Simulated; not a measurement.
## LiVS2: parallel and opposed starts

Aim: find out whether LiVS2 carries moments, and which collinear order costs least.

Calculated with an electronic-structure code; PBEsol with U = 3.2 eV on V d; plane-wave spin-polarised DFT, collinear, default PAW files, self-consistent single point.

**1. Set-up**

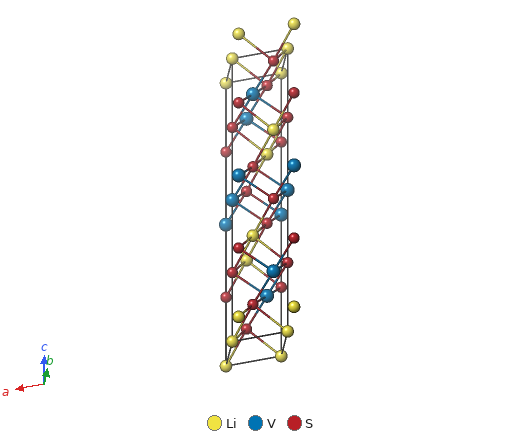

Start, viewed from a free direction; lithium yellow, vanadium blue, sulfur red. 1×2×1 cells are drawn. This picture shows the conventional cell, with its axes. Bonds to atoms that aren't drawn are left out. Some periodic images of atoms are drawn too.

**2. Order 1, typed as ferro +**

The first start has every moment pointing the same way.

input.yaml reads:

```yaml
crystal:
  lattice:
    - [1.7522880804, 1.0116839949, 5.9817660269]
    - [-1.7522880804, 1.0116839949, 5.9817660269]
    - [0.0, -2.0233679898, 5.9817660269]
  atoms:
    - { symbol: Li, position: [0.0, 0.0, 0.0] }
    - { symbol: V, position: [0.5, 0.5, 0.5], spin: 2.0 }
    - { symbol: S, position: [0.756713, 0.756713, 0.756713] }
    - { symbol: S, position: [0.243287, 0.243287, 0.243287] }
magnetization:
  spin_polarized: true
kpoints:
  mp_grid: { grid: [8, 8, 8] }
hamiltonian:
  xc: pbesol
  hubbard: { sites: [{ species: V, l: d, u_eff: 3.2 }] }
scf:
  occupations: { method: fermi_dirac, width: 0.1 }
checkpoint:
  write: ground.run
  compress: false
  write_wavefunctions: false
  write_every: 100000
```

On the command line:

```
> dft run input.yaml --threads 2 --pin off --max-ram 5120MiB --backend cpu --events-out ev --progress --plain --runs-dir out
```

Numbers of over 12 decimals in the logs are rounded to 6 here.

What it wrote:

```text
basis.fft_grid_basis auto: the FFT boxes are laid along the combinations [[1, 0, -1], [0, 1, -1], [0, 0, 1]] of the cell's own vectors, 3.505, 3.505 and 6.315 Å long. The dense box has 24×24×45 points. Along the cell's own vectors, as sized, it would have 45×45×45, 3.52 times as many. Of the 12 symmetry operations that the crystal satisfies within crystal.symmetry.tolerance (time reversal apart; of a slab, those that [...]
Li: projections on atomic orbitals take those of the free atom 1s2 2s1, of charge +0.00 (hamiltonian.pseudopotentials.projection_atoms); the dataset's partial waves leave at most 8.9e-11 of an orbital's norm unspanned inside its sphere
V: projections on atomic orbitals take those of the free atom [Ne] 3s2 3p6 3d3 4s2, of charge +0.00 (hamiltonian.pseudopotentials.projection_atoms); the dataset's partial waves leave at most 5.8e-7 of an orbital's norm unspanned inside its sphere
S: projections on atomic orbitals take those of the free atom [Ne] 3s2 3p4, of charge +0.00 (hamiltonian.pseudopotentials.projection_atoms); the dataset's partial waves leave at most 1.6e-7 of an orbital's norm unspanned inside its sphere
Engine: dft, aarch64-unknown-linux-gnu
Pseudopotentials: kind: paw
Pseudopotential: Li, paw, valence charge 3, recommended cutoff 420 eV (normal), Li.paw
Pseudopotential: V, paw, valence charge 13, recommended cutoff 420 eV (normal), V.paw
Pseudopotential: S, paw, valence charge 6, recommended cutoff 420 eV (normal), S.paw
Functional definition: PBEsol
  exchange = pbesol_x
  correlation = pbesol_c
Crystal: 4 atoms, lattice volume = 63.625 Å³
Basis set: ecut = 420 eV, 1249 PW (Γ), FFT grids on a1−a3, a2−a3, a3
Bands: 19, of which v1, the nominal top of the filled ones, is band 14 counted from 1 (13 counted from 0)
Symmetry: 12 space group operations
Space group: R-3m (ITA 166), of the structure as read, at distance tolerance 4.0e-5 Å
Magnetic group: BNS 166.97 (UNI 1327), of the structure as read, at distance tolerance 4.0e-5 Å
k-points: 65 of 512
Non-local potential: Li, projectors of the file, l = 0: 3, l = 1: 2, l = 2: 1
Non-local potential: V, projectors of the file, l = 0: 3, l = 1: 2, l = 2: 3, l = 3: 1
Non-local potential: S, projectors of the file, l = 0: 2, l = 1: 2, l = 2: 2
PAW form: soft (Blöchl's): semilocal exchange-correlation on the pseudo side does not see the compensation charge
PAW frozen core: V, regenerated for the run's functional, and the local potential with it (the file was generated under x = pbe(κ = 0.804, μ = 0.219515), c = pbe(β = 0.066725))
PAW frozen core: S, regenerated for the run's functional, and the local potential with it (the file was generated under x = pbe(κ = 0.804, μ = 0.219515), c = pbe(β = 0.066725))
PAW one-centre angular grid: Li, 110 points (default); XC on 64 Gauss nodes
PAW one-centre angular grid: V, 590 points (default); XC on 64 Gauss nodes
PAW one-centre angular grid: S, 110 points (default); XC on 64 Gauss nodes
Initial density: superposition of atomic densities (chi_scale 0.1, normalization cell, long waves kept (reshape's long-wave potential 0.00 eV rms))
Starting moments: Σ|m| = 2 μB on 1 of 4 sites
Initial wavefunctions: pseudopotential atomic-orbital guess
Functional: x = pbesol(κ = 0.804, μ = 0.123457), c = pbesol(β = 0.046)
SCF iter   1: F=—  HF=-4859.481531 eV  |F-HF|=—  |Δ(HF+E_count)|=         —  Δρ=3.74e-2 (↑3.74e-2 ↓2.02e-2)  dr2=1.82e0  dr2_m=1.93e-1  M=2.009 μB ∫|m|=2.784 μB  β_m=1.00  ethr=3.10e-3  ⟨swp⟩=4.9  Hψ=10509  notcnv=0
preconditioner: auto → Kerker (q_TF=auto, 2.379 Å⁻¹)  [metal: Δε(μ)=0.004 eV  Ē_g=7.707 eV  σ=0.100 eV  W_gap=0.01  n_scr=16 (ndim 8)  ℏωp=19.8 eV  f_vac=0.000  D(μ)=3.49/eV (n_scr^D=28)]
spin=Collinear: Kerker preconditioning applied to the charge; magnetization (m = ρ↑ − ρ↓) channel mixes plain (no charge-response kernel on spin).
SCF iter   2: F=—  HF=-4859.640171 eV  |F-HF|=—  |Δ(HF+E_count)|=   1.59e-1  Δρ=1.06e-2 (↑1.06e-2 ↓1.06e-2)  dr2=2.50e-1  dr2_m=5.93e-3  M=2.000 μB ∫|m|=2.811 μB  β_m=1.00  ethr=3.10e-3  ⟨swp⟩=2.3  Hψ=4704  notcnv=0
SCF iter   3: F=—  HF=-4859.762005 eV  |F-HF|=—  |Δ(HF+E_count)|=   1.22e-1  Δρ=7.14e-3 (↑7.14e-3 ↓6.22e-3)  dr2=8.34e-2  dr2_m=1.80e-3  M=2.000 μB ∫|m|=2.787 μB  β_m=0.30  ethr=8.92e-4  ⟨swp⟩=2.0  Hψ=2972  notcnv=0
SCF iter   4: F=—  HF=-4859.824956 eV  |F-HF|=—  |Δ(HF+E_count)|=   6.30e-2  Δρ=3.32e-3 (↑3.32e-3 ↓1.84e-3)  dr2=6.71e-3  dr2_m=2.38e-3  M=2.000 μB ∫|m|=2.759 μB  β_m=0.30  ethr=2.98e-4  ⟨swp⟩=2.2  Hψ=4028  notcnv=0
SCF iter   5: F=—  HF=-4859.865249 eV  |F-HF|=—  |Δ(HF+E_count)|=   4.03e-2  Δρ=1.95e-3 (↑1.95e-3 ↓1.62e-3)  dr2=1.70e-3  dr2_m=1.33e-3  M=2.001 μB ∫|m|=2.779 μB  β_m=1.00  ethr=2.40e-5  ⟨swp⟩=1.3  Hψ=2848  notcnv=0
SCF iter   6: F=—  HF=-4859.892195 eV  |F-HF|=—  |Δ(HF+E_count)|=   2.69e-2  Δρ=1.95e-3 (↑1.95e-3 ↓5.16e-4)  dr2=1.65e-3  dr2_m=5.14e-4  M=2.001 μB ∫|m|=2.765 μB  β_m=0.30  ethr=6.05e-6  ⟨swp⟩=2.0  Hψ=4787  notcnv=0
SCF iter   7: F=—  HF=-4859.909979 eV  |F-HF|=—  |Δ(HF+E_count)|=   1.78e-2  Δρ=2.29e-3 (↑2.29e-3 ↓9.53e-4)  dr2=6.52e-3  dr2_m=6.75e-4  M=2.002 μB ∫|m|=2.789 μB  β_m=1.00  ethr=5.88e-6  ⟨swp⟩=2.0  Hψ=4313  notcnv=0
SCF iter   8: F=—  HF=-4859.921265 eV  |F-HF|=—  |Δ(HF+E_count)|=   1.13e-2  Δρ=1.41e-3 (↑1.41e-3 ↓6.30e-4)  dr2=5.58e-4  dr2_m=4.08e-4  M=2.002 μB ∫|m|=2.768 μB  β_m=0.30  ethr=5.88e-6  ⟨swp⟩=2.5  Hψ=4060  notcnv=0
SCF iter   9: F=—  HF=-4859.930918 eV  |F-HF|=—  |Δ(HF+E_count)|=   9.65e-3  Δρ=2.21e-3 (↑2.21e-3 ↓5.49e-4)  dr2=8.79e-4  dr2_m=1.07e-3  M=2.002 μB ∫|m|=2.751 μB  β_m=0.30  ethr=1.99e-6  ⟨swp⟩=2.4  Hψ=3590  notcnv=0
SCF iter  10: F=—  HF=-4859.940689 eV  |F-HF|=—  |Δ(HF+E_count)|=   9.77e-3  Δρ=3.95e-3 (↑3.95e-3 ↓3.70e-4)  dr2=3.69e-3  dr2_m=2.44e-3  M=2.002 μB ∫|m|=2.732 μB  β_m=0.30  ethr=1.99e-6  ⟨swp⟩=1.5  Hψ=2764  notcnv=0
[...]
spin-set hold released at iteration 18 (site moments' squared step at or under half its running peak, from the soft ceiling on): the magnetisation degrees of freedom join the quasi-Newton model from the next iteration; the mixer history was flushed
[...]
SCF iter  22: F=—  HF=-4860.218522 eV  |F-HF|=—  |Δ(HF+E_count)|=   1.39e-3  Δρ=4.15e-4 (↑4.15e-4 ↓1.37e-4)  dr2=1.66e-4  dr2_m=2.30e-5  M=2.000 μB ∫|m|=2.279 μB  β_m=0.90  ethr=1.99e-6  ⟨swp⟩=2.0  Hψ=4253  notcnv=0  defer=2
SCF iter  23: F=—  HF=-4860.218578 eV  |F-HF|=—  |Δ(HF+E_count)|=   5.62e-5  Δρ=4.32e-5 (↑4.32e-5 ↓3.34e-5)  dr2=2.77e-6  dr2_m=2.60e-7  M=2.000 μB ∫|m|=2.277 μB  β_m=0.95  ethr=5.94e-7  ⟨swp⟩=2.2  Hψ=3752  notcnv=0  defer=2
SCF iter  24: F=—  HF=-4860.218580 eV  |F-HF|=—  |Δ(HF+E_count)|=   1.72e-6  Δρ=1.99e-5 (↑1.99e-5 ↓1.63e-5)  dr2=9.21e-7  dr2_m=1.07e-8  M=2.000 μB ∫|m|=2.277 μB  β_m=0.98  ethr=9.91e-9  ⟨swp⟩=2.5  Hψ=4073  notcnv=0  defer=3
SCF iter  25: F=—  HF=-4860.218580 eV  |F-HF|=—  |Δ(HF+E_count)|=   6.30e-8  Δρ=7.23e-6 (↑7.23e-6 ↓4.00e-6)  dr2=1.39e-7  dr2_m=2.06e-9  M=2.000 μB ∫|m|=2.276 μB  β_m=0.99  ethr=3.29e-9  ⟨swp⟩=2.5  Hψ=3944  notcnv=0  defer=3
SCF iter  26: F=-4860.218580 eV  HF=-4860.218580 eV  |F-HF|=1.78e-8  |Δ(HF+E_count)|=   1.30e-8  Δρ=2.81e-6 (↑2.81e-6 ↓1.59e-6)  dr2=2.11e-8  dr2_m=3.57e-10  M=2.000 μB ∫|m|=2.276 μB  ethr=3.57e-10  ⟨swp⟩=2.0  Hψ=4296  notcnv=0
SCF 1 converged in 26 iterations: F = -4860.218580 eV  dr2 = 2.11e-8
  greatest PAW one-centre occupation: 1.000 electrons in one spin orbital (limit 2), on the V atom at site 1 (counted from 0), in its partial waves of l = 0
Symmetry: 4 space group operations
k-points: 150 of 512
Initial density: read from a saved state, or passed on in memory by an earlier SCF of this step, an earlier step, the calling program or the single point that the run made first
Starting moments: Σ|m| = 2 μB on 1 of 4 sites; this step starts from the density that it was given
Initial wavefunctions: those read from a saved state, or passed on in memory by an earlier step or the calling program
iter 1 solved again at ethr=6.50e-11 eV; its pass at ethr=3.57e-6 eV (dr2=1.82e-8 eV) is discarded
SCF iter   1: F=—  HF=-4860.218580 eV  |F-HF|=—  |Δ(HF+E_count)|=         —  Δρ=2.80e-6 (↑2.80e-6 ↓1.41e-6)  dr2=1.81e-8  dr2_m=3.99e-10  M=2.000 μB ∫|m|=2.276 μB  ethr=6.50e-11  ⟨swp⟩=1.0  Hψ=31352  notcnv=0
preconditioner: auto → none  [insulator: Δε(μ)=1.107 eV  Ē_g=8.278 eV  σ=0.100 eV  W_gap=0.99  n_scr=16 (ndim 8)  ℏωp=19.8 eV  f_vac=0.000  D(μ)=0.01/eV (n_scr^D=0)  ε∞_Penn≈6.7]
SCF iter   2: F=—  HF=-4860.218579 eV  |F-HF|=—  |Δ(HF+E_count)|=   5.53e-7  Δρ=2.23e-5 (↑2.23e-5 ↓1.38e-5)  dr2=3.93e-7  dr2_m=4.85e-8  M=2.000 μB ∫|m|=2.276 μB  ethr=3.57e-6  ⟨swp⟩=1.0  Hψ=23187  notcnv=0
SCF iter   3: F=—  HF=-4860.218580 eV  |F-HF|=—  |Δ(HF+E_count)|=   5.25e-7  Δρ=3.06e-6 (↑3.06e-6 ↓2.55e-6)  dr2=4.40e-8  dr2_m=1.02e-9  M=2.000 μB ∫|m|=2.276 μB  ethr=3.57e-10  ⟨swp⟩=1.2  Hψ=12657  notcnv=0
SCF iter   4: F=-4860.218580 eV  HF=-4860.218580 eV  |F-HF|=4.00e-10  |Δ(HF+E_count)|=   2.59e-8  Δρ=5.58e-7 (↑5.58e-7 ↓2.65e-7)  dr2=4.93e-10  dr2_m=1.70e-11  M=2.000 μB ∫|m|=2.276 μB  ethr=1.83e-10  ⟨swp⟩=1.0  Hψ=12600  notcnv=0
an SCF along what the orbitals of the run's state read of its open shells (or to have them read: on a GPU, or by another smearing), with 8 of the crystal's symmetry operations given up (150 k-points in place of 65), reached no lower state that the run goes on to. This is no proof of a minimum
SCF converged after 26 iterations
Magnetization: 2.0001 μB (15.0000 up, 13.0000 down)
Absolute magnetization: 2.2766 μB (∫|ρ↑−ρ↓|, with the PAW one-centre terms)
Spin contamination: 0.0403 ħ² per cell (⟨S²⟩ above its minimum at these occupations)
Per-site moments (μB) at R_I (Å): [(-0.00576414, 1.068142), (1.801834, 1.009115), (-0.049531, 1.009115), (-0.049531, 1.009115)]
Free energy (F): -4860.218580 eV
Harris-Foulkes:  -4860.218580 eV  (|F-HF|=1.78e-8)
Internal energy: -4860.217789 eV  (E = F + TS)
E sigma→0 (E₀):  -4860.218185 eV
Entropy (-TS):   -0.000791 eV (-0.198 meV/atom)
Fermi energy:    8.167025 eV
--- Per-component energies (eV) ---
  E_band       = -315.836585
  E_kinetic    = 571.395426
  E_local      = -1972.134426  (includes V_loc(G=0)·N_el)
  E_nonlocal   = -18.565702
  E_hartree    = 839.355288
  E_xc         = -332.961938
  E_vxc        = -354.131944  (∫ρ·V_xc dr)
  E_hubbard    = 1.904363  (on-site DFT+U / exact-exchange correction)
  E_vhub       = -1.866005  (the Hubbard potential's part of the band-sum identity)
  E_paw        = -2275.055970  (= ΣΔE_a)
  E_vpaw       = -219.251390  (= ΣTr[D̂ρ^β])
  E_aug_tail   = 0.000273  (compensation charges beyond the density's cutoff)
  E_ewald      = -1674.428681
  E_core_change = 0.273578  (= ΣΔE_core)
  E_smearing   = -0.000791  (= −TS)
  E_closure    = 0.000000  (closes the sum)
  Σ components = -4860.218580   (vs F -4860.218580, Δ=0.00e0)
Occupation matrices written to <dir>
```

Elapsed: 45 s, on 2 threads of Arm Neoverse V2, shared host; peak memory 1.1 GiB; 89 s of CPU time.

Site moment by atom:

```tsv
atom	site moment (μB)
Li1	-0.01
V2	1.80
S3	-0.05
S4	-0.05
```

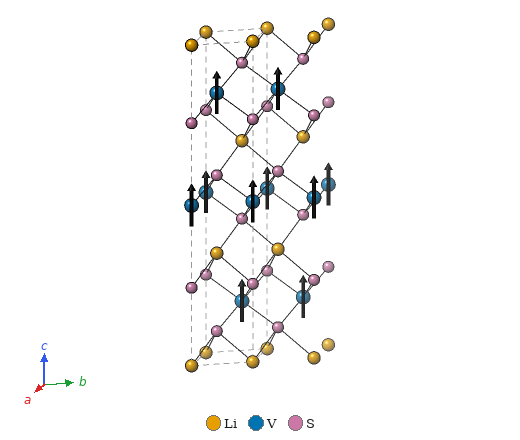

Site moment as arrows, the longest 1.80 μB. Up and down stand for the sign. Arrows give size and sign along the axis of quantisation, drawn up and down the page. Bonds to atoms that aren't drawn are left out. 1×2×1 conventional cells are drawn. Some periodic images of atoms are drawn too.

The run ends ferromagnetic, with moments up to 1.80 μB.

**3. Start 2: antiferro q=(0,0,1/2) +−**

Wavevectors q are in fractions of the reciprocal vectors of the first cell as typed.

Now an order with opposed moments, at the same cutoff and smearing.

To compare like with like, the orbital state of the lowest run so far is carried over.

This order needs a doubled cell of 8 atoms.

input.yaml reads:

```yaml
crystal:
  lattice:
    - [1.7522880804, 1.0116839949, 5.9817660269]
    - [-1.7522880804, 1.0116839949, 5.9817660269]
    - [0.0, -4.0467359796, 11.9635320538]
  atoms:
    - { symbol: Li, position: [0.0, 0.0, 0.0] }
    - { symbol: Li, position: [0.0, 0.0, 0.5] }
    - { symbol: V, position: [0.5, 0.5, 0.25], spin: 2.0 }
    - { symbol: V, position: [0.5, 0.5, 0.75], spin: -2.0 }
    - { symbol: S, position: [0.756713, 0.756713, 0.3783565] }
    - { symbol: S, position: [0.756713, 0.756713, 0.8783565] }
    - { symbol: S, position: [0.243287, 0.243287, 0.1216435] }
    - { symbol: S, position: [0.243287, 0.243287, 0.6216435] }
magnetization:
  spin_polarized: true
kpoints:
  mp_grid: { grid: [8, 8, 4] }
hamiltonian:
  xc: pbesol
  hubbard:
    occupation_matrices:
      a1_more:
        matrix:
          - [0.1296, 0.0, 0.0, 0.0, 0.0]
          - [0.0, 0.63, 0.0, 0.0, 0.2987]
          - [0.0, 0.0, 0.63, 0.2987, 0.0]
          - [0.0, 0.0, 0.2987, 0.7227, 0.0]
          - [0.0, 0.2987, 0.0, 0.0, 0.7227]
      a1_less:
        matrix:
          - [0.0747, 0.0, 0.0, 0.0, 0.0]
          - [0.0, 0.1942, 0.0, 0.0, -0.0902]
          - [0.0, 0.0, 0.1942, -0.0902, 0.0]
          - [0.0, 0.0, -0.0902, 0.1244, 0.0]
          - [0.0, -0.0902, 0.0, 0.0, 0.1244]
    sites:
      - { site: 2, l: d, u_eff: 3.2, starting_ns: [{ spin: up, occupation_matrix: a1_more }, { spin: down, occupation_matrix: a1_less }] }
      - { site: 3, l: d, u_eff: 3.2, starting_ns: [{ spin: up, occupation_matrix: a1_less }, { spin: down, occupation_matrix: a1_more }] }
scf:
  occupations: { method: fermi_dirac, width: 0.1 }
  lower_state_search: "off"
checkpoint:
  write: ground.run
  compress: false
  write_wavefunctions: false
  write_every: 100000
```

What it wrote:

```text
[...]
Crystal: 8 atoms, lattice volume = 127.251 Å³
Basis set: ecut = 420 eV, 2505 PW (Γ)
Bands: 38, of which v1, the nominal top of the filled ones, is band 28 counted from 1 (27 counted from 0)
Symmetry: 4 space group operations
[...]
k-points: 78 of 256
[...]
Starting moments: Σ|m| = 4 μB on 2 of 8 sites
Starting magnetic order: antiferromagnet; a translation exchanges its spin sublattices: spin-degenerate at every k-point
[...]
SCF iter   1: F=—  HF=-9720.075871 eV  |F-HF|=—  |Δ(HF+E_count)|=         —  Δρ=3.32e-2 (↑3.32e-2 ↓3.32e-2)  dr2=2.35e0  dr2_m=5.36e-1  M=0.000 μB ∫|m|=4.561 μB  β_m=1.00  ethr=3.10e-3  ⟨swp⟩=7.1  Hψ=11866  notcnv=0
[...]
spin=Collinear: Resta preconditioning applied to the charge; magnetization (m = ρ↑ − ρ↓) channel mixes plain (no charge-response kernel on spin).
SCF iter   2: F=—  HF=-9720.297321 eV  |F-HF|=—  |Δ(HF+E_count)|=   2.21e-1  Δρ=1.56e-2 (↑1.56e-2 ↓1.56e-2)  dr2=5.00e-1  dr2_m=2.19e-2  M=0.000 μB ∫|m|=4.546 μB  β_m=1.00  ethr=3.10e-3  ⟨swp⟩=2.8  Hψ=5758  notcnv=0  defer=3
[...]
SCF iter  12: F=—  HF=-9720.436119 eV  |F-HF|=—  |Δ(HF+E_count)|=   5.80e-4  Δρ=5.26e-4 (↑5.26e-4 ↓5.26e-4)  dr2=2.73e-4  dr2_m=1.87e-4  M=0.000 μB ∫|m|=4.461 μB  β_m=0.30  ethr=4.12e-8  ⟨swp⟩=2.0  Hψ=4771  notcnv=0  defer=3
[...]
spin-set hold released at iteration 12 (site moments contracting): the magnetisation degrees of freedom join the quasi-Newton model from the next iteration; the mixer history was flushed
SCF iter  13: F=—  HF=-9720.436461 eV  |F-HF|=—  |Δ(HF+E_count)|=   3.42e-4  Δρ=4.49e-4 (↑4.49e-4 ↓4.49e-4)  dr2=1.48e-4  dr2_m=1.39e-4  M=0.000 μB ∫|m|=4.458 μB  β_m=0.55  ethr=4.12e-8  ⟨swp⟩=2.0  Hψ=5129  notcnv=0  defer=3
[...]
SCF iter  24: F=-9720.441435 eV  HF=-9720.441435 eV  |F-HF|=8.45e-9  |Δ(HF+E_count)|=   2.37e-6  Δρ=2.82e-6 (↑2.82e-6 ↓2.82e-6)  dr2=1.31e-8  dr2_m=4.22e-9  M=0.000 μB ∫|m|=4.446 μB  ethr=1.79e-10  ⟨swp⟩=1.0  Hψ=8424  notcnv=0
SCF 1 converged in 24 iterations: F = -9720.441435 eV  dr2 = 1.31e-8
[...]
SCF converged after 24 iterations
Magnetization: 0.0000 μB (28.0000 up, 28.0000 down)
Absolute magnetization: 4.4439 μB (∫|ρ↑−ρ↓|, with the PAW one-centre terms)
[...]
Per-site moments (μB) at R_I (Å): [(1.0124568020017163e-16, 1.068142), (-9.857179456144632e-17, 1.068142), (1.749326, 1.009115), (-1.749326, 1.009115), (-0.017496, 1.009115), (0.017496, 1.009115), (-0.017496, 1.009115), (0.017496, 1.009115)]
Free energy (F): -9720.441435 eV
[...]
Internal energy: -9720.439920 eV  (E = F + TS)
E sigma→0 (E₀):  -9720.440678 eV
Entropy (-TS):   -0.001515 eV (-0.189 meV/atom)
Fermi energy:    8.136800 eV
[...]
--- Specified on-site occupations, and those of the state reported ---
  electrons in the specified blocks: 7.0938 specified, 7.0925 found
  site 3 (l=d) ↓: largest change of an orbital's occupation 0.1396; electrons 2.8350 specified, 2.8043 found; spectral distance 0.0174
  site 2 (l=d) ↑: largest change of an orbital's occupation 0.1396; electrons 2.8350 specified, 2.8043 found; spectral distance 0.0174
[...]
Occupation matrices written to <dir>
```

Run time: 22 s. Hardware: 2 threads; peak memory 0.94 GiB; 44 s of CPU time.

Site moment by atom:

```tsv
atom	site moment (μB)
Li1	0.00
Li2	0.00
V3	1.75
V4	-1.75
S5	-0.02
S6	0.02
S7	-0.02
S8	0.02
```

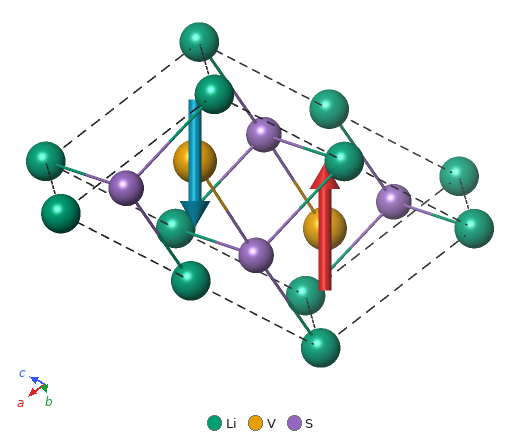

Site moment as arrows, the longest 1.75 μB. Up and down stand for the sign. Arrows give size and sign along the axis of quantisation, drawn up and down the page. The two directions have two colours. Bonds to atoms that aren't drawn are left out. Some periodic images of atoms are drawn too.

The run ends antiferromagnetic, with moments up to 1.75 μB, 0.534 meV an atom below the first run in free energy.

(Part 1 of 2 ends here.)

[Logs and program files are shortened in this print: banners, set-up blocks, solver, clock and traceback lines can be left out without a mark of their own.]

[Logs are printed without paths, hosts, clocks, repeated set-up lines and the standing remarks that a program may print on its own settings, such as how far it seeks lower states.]

[Hosts, paths, dates, database ids (printed as entryN), source tags and the programs' standing remarks are cut or masked in the printed files.]

[Where a cell is said to come from a database of computed structures, the database is the Materials Project.]
